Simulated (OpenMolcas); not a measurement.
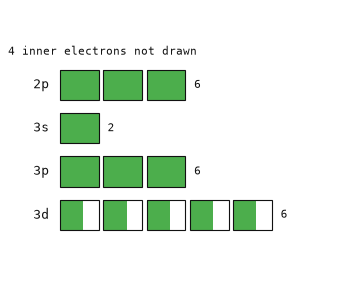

The outer shells of the leading configuration of the lowest level: a box for each of the 2l + 1 orbitals, shaded by the share of the shell that is filled, with the electron count at the right.

**Fe²⁺: multiconfigurational calculation (part 1 of 2)**

System: Fe²⁺, among 4 point charges of −1.5 e at 2.37 Å, square (D4h), whose field is part of the energies.
Method: state-averaged CASSCF, active space 6 electrons in the shell 3d, basis ANO-RCC-VDZP, DKH2 scalar Hamiltonian, spin-orbit coupling by RASSI with atomic mean-field integrals (OpenMolcas).

The input:
```
&GATEWAY
Coord
1

Fe 0.0 0.0 0.0
Basis=ANO-RCC-VDZP
Group=XYZ
NoMove
AngMom=0.0 0.0 0.0
AMFI
XField
2 Angstrom 0
2.370000 0.000000 0.000000 -1.500000
0.000000 2.370000 0.000000 -1.500000
&SEWARD
&RASSCF
FileOrb=start.orb
Symmetry=1
Spin=5
nActEl=6 0 0
Inactive=3 6
Ras2=5 0
CIRoot=5 5 1
SDav=5
CIMx=300
Iter=120 100
PrWF=0.3
OrbListing=Nothing
MaxOrb=0
>>> COPY $Project.JobIph JOB001
&RASSCF
FileOrb=start.orb
Symmetry=1
Spin=3
nActEl=6 0 0
Inactive=3 6
Ras2=5 0
CIRoot=45 45 1
SDav=45
CIMx=300
Iter=120 100
PrWF=0.3
OrbListing=Nothing
MaxOrb=0
>>> COPY $Project.JobIph JOB002
&RASSCF
FileOrb=start.orb
Symmetry=1
Spin=1
nActEl=6 0 0
Inactive=3 6
Ras2=5 0
CIRoot=50 50 1
SDav=50
CIMx=300
Iter=120 100
PrWF=0.3
OrbListing=Nothing
MaxOrb=0
>>> COPY $Project.JobIph JOB003
&RASSI
NrOfJobIphs=3 5 45 50
1 2 3 4 5
1 2 3 4 5 6 7 8 9 10 11 12 13 14 15 16 17 18 19 20 21 22 23 24 25 26 27
28 29 30 31 32 33 34 35 36 37 38 39 40 41 42 43 44 45
1 2 3 4 5 6 7 8 9 10 11 12 13 14 15 16 17 18 19 20 21 22 23 24 25 26 27
28 29 30 31 32 33 34 35 36 37 38 39 40 41 42 43 44 45 46 47 48 49 50
IphNames
JOB001
JOB002
JOB003
EJob
SpinOrbit
DIPRint=1.0
SOCoupling=1000.0
Subsets=2
Property=9
'ANGMOM' 1 'ANGMOM' 2 'ANGMOM' 3 'MLTPL  1' 1 'MLTPL  1' 2 'MLTPL  1' 3
'AMFI' 1 'AMFI' 2 'AMFI' 3
SOProperty=3
'ANGMOM' 1 'ANGMOM' 2 'ANGMOM' 3
```

The file start.orb holds starting orbitals from an earlier step. A driver script formed the levels outside the program, from RASSI's spin-orbit matrix and the active-space energies, averaged over the components of each term or state.

Hardware: 1 thread of Arm Neoverse V2, 24 GiB of memory available, shared host.

Launched with:
```bash
OMP_NUM_THREADS=1 MOLCAS_MEM=1689 MOLCAS_PROJECT=a pymolcas a.inp > a.log  # once for each step of the input, in one work folder
```

Output (extracts):
```
--- SEWARD ---
Basis set label: FE.ANO-RCC...5S4P2D1F.

      Electronic valence basis set:
      ------------------
      Associated Effective Charge  26.000000 au
      Associated Actual Charge     26.000000 au
      Nuclear Model: Point charge

      Shell  nPrim  nBasis  Cartesian Spherical Contaminant
         s      21       5        X
         p      15       4        X
         d      10       2                 X
         f       6       1                 X
                  Relativistic Douglas-Kroll-Hess integrals:
                    - DKH order of Hamiltonian: 2
                    - DKH order of Properties : 0
                  Atomic mean-field integrals
--- RASSCF ---
Wave function specifications:
      -----------------------------

      Number of closed shell electrons          18
      Number of electrons in active shells       6
      Max number of holes in RAS1 space          0
      Max nr of electrons in RAS3 space          0
      Number of inactive orbitals                9
      Number of active orbitals                  5
      Number of secondary orbitals              20
      Spin quantum number                      2.0
      State symmetry                             1
Orbital specifications:
      -----------------------

      Symmetry species                           1   2
                                                ag  au
      Frozen orbitals                            0   0
      Inactive orbitals                          3   6
      Active orbitals                            5   0
      RAS1 orbitals                              0   0
      RAS2 orbitals                              5   0
      RAS3 orbitals                              0   0
      Secondary orbitals                         7  13
      Deleted orbitals                           0   0
      Number of basis functions                 15  19
      Number of CSFs                             5
      Number of root(s) required                 5
      Iter CI   SX   CI       RASSCF       Energy    max ROT     max BLB   max BLB  Level Ln srch  Step   QN
          iter iter root      energy       change     param      element    value   shift minimum  type update
 Nr of preliminary CI iterations:   1
      Total energies have been shifted. Add                -1000.00 au
        1   1    6    0  -273.15165793    0.00E+00  -1.02E-01*   8  15 1  1.97E-01*  0.06   0.00    SX    NO
        2   1    7    0  -273.17982195   -2.82E-02* -5.54E-02    6  12 2  1.76E-01*  0.26   0.00    SX    NO
        3   1    6    0  -273.19232580   -1.25E-02*  3.72E-02    4  10 2 -1.04E-01*  0.11   0.00    SX    NO
        4   1    6    0  -273.19607583   -3.75E-03* -2.88E-02    6  12 2  7.86E-02*  0.21   0.00    SX    NO
        5   1    6    0  -273.19870912   -2.63E-03* -1.13E-02    4  10 2 -5.71E-02*  0.13   0.59    LS   YES
        6   1    6    0  -273.20133285   -2.62E-03*  2.45E-03    4  10 2 -4.08E-03*  0.16   1.05    QN   YES
        7   1    5    0  -273.20135077   -1.79E-05*  1.51E-03    6   9 1 -6.62E-04*  0.16   1.29    QN   YES
        8   1    5    0  -273.20135282   -2.06E-06* -2.81E-04    6  12 2  2.18E-04*  0.16   1.15    QN   YES
        9   1    4    0  -273.20135290   -7.93E-08*  1.59E-05    6  12 2  4.48E-05   0.16   1.10    QN   YES
       10   1    3    0  -273.20135290   -1.48E-09  -1.95E-06    5  11 2  3.20E-06   0.16   1.09    QN   YES
      Convergence after 10 iterations
       11   1    3    0  -273.20135290   -3.41E-11  -1.95E-06    5  12 1  8.47E-07   0.16   1.09    QN   YES
      Natural orbitals and occupation numbers for root  1
      sym 1:   1.000000   1.000000   2.000000   1.000000   1.000000
      Natural orbitals and occupation numbers for root  2
      sym 1:   2.000000   1.000000   1.000000   1.000000   1.000000
      Natural orbitals and occupation numbers for root  3
      sym 1:   1.000000   2.000000   1.000000   1.000000   1.000000
::    RASSCF root number  1 Total energy:  -1273.21931544
::    RASSCF root number  2 Total energy:  -1273.21022515
::    RASSCF root number  3 Total energy:  -1273.21022515
::    RASSCF root number  4 Total energy:  -1273.18841967
::    RASSCF root number  5 Total energy:  -1273.17857911
--- RASSCF ---
Wave function specifications:
      -----------------------------

      Number of closed shell electrons          18
      Number of electrons in active shells       6
      Max number of holes in RAS1 space          0
      Max nr of electrons in RAS3 space          0
      Number of inactive orbitals                9
      Number of active orbitals                  5
      Number of secondary orbitals              20
      Spin quantum number                      1.0
      State symmetry                             1
Orbital specifications:
      -----------------------

      Symmetry species                           1   2
                                                ag  au
      Frozen orbitals                            0   0
      Inactive orbitals                          3   6
      Active orbitals                            5   0
      RAS1 orbitals                              0   0
      RAS2 orbitals                              5   0
      RAS3 orbitals                              0   0
      Secondary orbitals                         7  13
      Deleted orbitals                           0   0
      Number of basis functions                 15  19
      Number of CSFs                            45
      Number of root(s) required                45
      Iter CI   SX   CI       RASSCF       Energy    max ROT     max BLB   max BLB  Level Ln srch  Step   QN
          iter iter root      energy       change     param      element    value   shift minimum  type update
 Nr of preliminary CI iterations:   1
      Total energies have been shifted. Add                -1000.00 au
        1   1    6    0  -273.04644621    0.00E+00  -1.12E-02    8  15 1 -2.09E-02*  0.16   0.00    SX    NO
        2   1    6    0  -273.04699206   -5.46E-04*  6.14E-03    6  10 2 -2.24E-02*  0.13   0.00    SX    NO
        3   1    6    0  -273.04711332   -1.21E-04*  5.25E-03    4  12 2  1.31E-02*  0.15   0.00    SX    NO
        4   1    6    0  -273.04718219   -6.89E-05*  4.00E-03    6  10 2 -1.10E-02*  0.14   0.00    SX    NO
        5   1    6    0  -273.04722117   -3.90E-05*  1.74E-03    4  12 2  8.39E-03*  0.15   0.56    LS   YES
        6   1    4    0  -273.04728253   -6.14E-05*  1.21E-04    6   9 1 -7.53E-05   0.14   1.01    QN   YES
        7   1    4    0  -273.04728257   -3.44E-08*  6.74E-05    5  11 2 -2.97E-05   0.14   1.39    QN   YES
        8   1    3    0  -273.04728257   -4.38E-09  -7.01E-06    5  12 1  4.62E-06   0.14   1.06    QN   YES
      Convergence after  8 iterations
        9   1    3    0  -273.04728257   -9.21E-11  -7.01E-06    4  12 2  1.90E-06   0.14   1.06    QN   YES
      Natural orbitals and occupation numbers for root  1
      sym 1:   1.000068   1.000068   1.910624   1.640967   0.448273
      Natural orbitals and occupation numbers for root  2
      sym 1:   1.684097   0.999913   1.086882   1.715685   0.513423
      Natural orbitals and occupation numbers for root  3
      sym 1:   0.999913   1.684097   1.715685   1.086882   0.513423
::    RASSCF root number  1 Total energy:  -1273.11287292
::    RASSCF root number  2 Total energy:  -1273.11104701
::    RASSCF root number  3 Total energy:  -1273.11104701
::    RASSCF root number  4 Total energy:  -1273.11046142
::    RASSCF root number  5 Total energy:  -1273.10933430
::    RASSCF root number  6 Total energy:  -1273.10933430
::    RASSCF root number  7 Total energy:  -1273.10759657
::    RASSCF root number  8 Total energy:  -1273.10442560
::    RASSCF root number  9 Total energy:  -1273.10191609
::    RASSCF root number 10 Total energy:  -1273.10191609
::    RASSCF root number 11 Total energy:  -1273.10123122
::    RASSCF root number 12 Total energy:  -1273.09641714
::    RASSCF root number 13 Total energy:  -1273.09589153
::    RASSCF root number 14 Total energy:  -1273.09589153
::    RASSCF root number 15 Total energy:  -1273.09341240
::    RASSCF root number 16 Total energy:  -1273.09288613
::    RASSCF root number 17 Total energy:  -1273.08954779
::    RASSCF root number 18 Total energy:  -1273.08954779
::    RASSCF root number 19 Total energy:  -1273.08411480
::    RASSCF root number 20 Total energy:  -1273.08411480
::    RASSCF root number 21 Total energy:  -1273.08237852
::    RASSCF root number 22 Total energy:  -1273.08103885
::    RASSCF root number 23 Total energy:  -1273.07518627
::    RASSCF root number 24 Total energy:  -1273.07518627
::    RASSCF root number 25 Total energy:  -1273.07206818
::    RASSCF root number 26 Total energy:  -1273.06588436
::    RASSCF root number 27 Total energy:  -1273.06588436
::    RASSCF root number 28 Total energy:  -1273.06554886
::    RASSCF root number 29 Total energy:  -1273.06512585
::    RASSCF root number 30 Total energy:  -1273.06420099
--- RASSCF ---
Wave function specifications:
      -----------------------------

      Number of closed shell electrons          18
      Number of electrons in active shells       6
      Max number of holes in RAS1 space          0
      Max nr of electrons in RAS3 space          0
      Number of inactive orbitals                9
      Number of active orbitals                  5
      Number of secondary orbitals              20
      Spin quantum number                      0.0
      State symmetry                             1
Orbital specifications:
      -----------------------

      Symmetry species                           1   2
                                                ag  au
      Frozen orbitals                            0   0
      Inactive orbitals                          3   6
      Active orbitals                            5   0
      RAS1 orbitals                              0   0
      RAS2 orbitals                              5   0
      RAS3 orbitals                              0   0
      Secondary orbitals                         7  13
      Deleted orbitals                           0   0
      Number of basis functions                 15  19
      Number of CSFs                            50
      Number of root(s) required                50
      Iter CI   SX   CI       RASSCF       Energy    max ROT     max BLB   max BLB  Level Ln srch  Step   QN
          iter iter root      energy       change     param      element    value   shift minimum  type update
 Nr of preliminary CI iterations:   1
      Total energies have been shifted. Add                -1000.00 au
        1   1    5    0  -272.97066404    0.00E+00  -5.15E-03    8  15 1 -9.03E-03*  0.14   0.00    SX    NO
        2   1    6    0  -272.97079435   -1.30E-04*  2.96E-03    4  12 2 -1.13E-02*  0.13   0.00    SX    NO
        3   1    6    0  -272.97082447   -3.01E-05*  2.55E-03    4  12 2  6.88E-03*  0.14   0.00    SX    NO
        4   1    6    0  -272.97084199   -1.75E-05* -2.00E-03    4  12 2 -5.86E-03*  0.13   0.00    SX    NO
        5   1    6    0  -272.97085260   -1.06E-05* -8.82E-04    4  12 2  4.58E-03*  0.13   0.56    LS   YES
        6   1    4    0  -272.97087104   -1.84E-05* -5.57E-05    6   9 1 -3.44E-05   0.13   1.00    QN   YES
        7   1    4    0  -272.97087105   -7.42E-09   3.37E-05    6   9 1 -1.33E-05   0.13   1.47    QN   YES
      Convergence after  7 iterations
        8   1    4    0  -272.97087105   -1.10E-09   3.37E-05    4  12 2  2.69E-06   0.13   1.47    QN   YES
      Natural orbitals and occupation numbers for root  1
      sym 1:   0.772501   1.989972   1.001735   1.001735   1.234057
      Natural orbitals and occupation numbers for root  2
      sym 1:   0.821930   1.994078   1.000617   1.000617   1.182758
      Natural orbitals and occupation numbers for root  3
      sym 1:   0.581717   1.637000   1.429935   1.341750   1.009599
::    RASSCF root number  1 Total energy:  -1273.06855915
::    RASSCF root number  2 Total energy:  -1273.06843479
::    RASSCF root number  3 Total energy:  -1273.06138996
::    RASSCF root number  4 Total energy:  -1273.06138996
::    RASSCF root number  5 Total energy:  -1273.05822634
::    RASSCF root number  6 Total energy:  -1273.05503152
::    RASSCF root number  7 Total energy:  -1273.05503152
::    RASSCF root number  8 Total energy:  -1273.05456895
::    RASSCF root number  9 Total energy:  -1273.05395215
::    RASSCF root number 10 Total energy:  -1273.05387954
::    RASSCF root number 11 Total energy:  -1273.05187724
::    RASSCF root number 12 Total energy:  -1273.05187724
::    RASSCF root number 13 Total energy:  -1273.05161775
::    RASSCF root number 14 Total energy:  -1273.04129479
::    RASSCF root number 15 Total energy:  -1273.04105687
::    RASSCF root number 16 Total energy:  -1273.04105687
::    RASSCF root number 17 Total energy:  -1273.03821497
::    RASSCF root number 18 Total energy:  -1273.03799511
::    RASSCF root number 19 Total energy:  -1273.03756249
::    RASSCF root number 20 Total energy:  -1273.03756249
::    RASSCF root number 21 Total energy:  -1273.03705586
::    RASSCF root number 22 Total energy:  -1273.03677422
::    RASSCF root number 23 Total energy:  -1273.02340533
::    RASSCF root number 24 Total energy:  -1273.02314691
::    RASSCF root number 25 Total energy:  -1273.01532317
::    RASSCF root number 26 Total energy:  -1273.00122244
::    RASSCF root number 27 Total energy:  -1273.00122244
::    RASSCF root number 28 Total energy:  -1272.99471951
::    RASSCF root number 29 Total energy:  -1272.99471951
::    RASSCF root number 30 Total energy:  -1272.98584481
```

(Continued in part 2.) Outcome of the run: converged.

Cost: the OpenMolcas run behind this needed 21 s (wall time) on one thread of Arm Neoverse V2. The machine was shared, so the time is rough.
